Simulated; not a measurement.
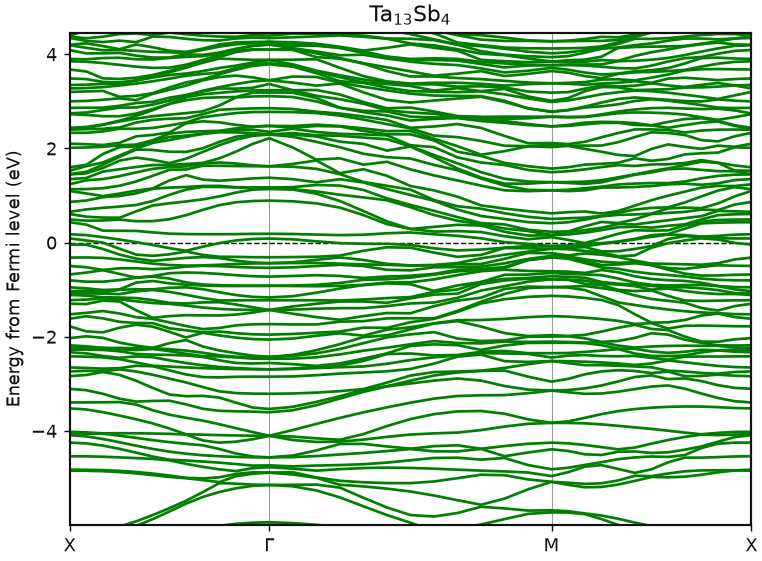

Band structure. Energies are counted from the Fermi level.

Structure: a (100) slab cut from Ta₃Sb (Pm-3n), of composition Ta₁₃Sb₄ (not the bulk's), ended by Ta planes, 17 atoms in the cell.

Level of theory: DFT PBEsol, scalar-relativistic, plane waves, PAW, no spin polarisation, 7×7×1 k mesh, 420 eV cutoff, Gaussian smearing of 0.1 eV.

Does this material conduct, going by its bands?

A metal: bands cross the Fermi level along this path.

On which lines of the path do bands cross the Fermi level?

Bands cross the Fermi level on every line of the path.

Which levels at M lie nearest to the Fermi level?

At M the nearest levels lie 0.07 eV below and 0.12 eV above the Fermi level.

Spin-orbit coupling is left out, which matters for Ta.

The PBEsol single point behind this (17 atoms in its input) took 4.7 min of wall time on 4 threads of Arm Neoverse V2, with a peak memory of 4.2 GiB. The host was shared with other jobs. The program was a development build.
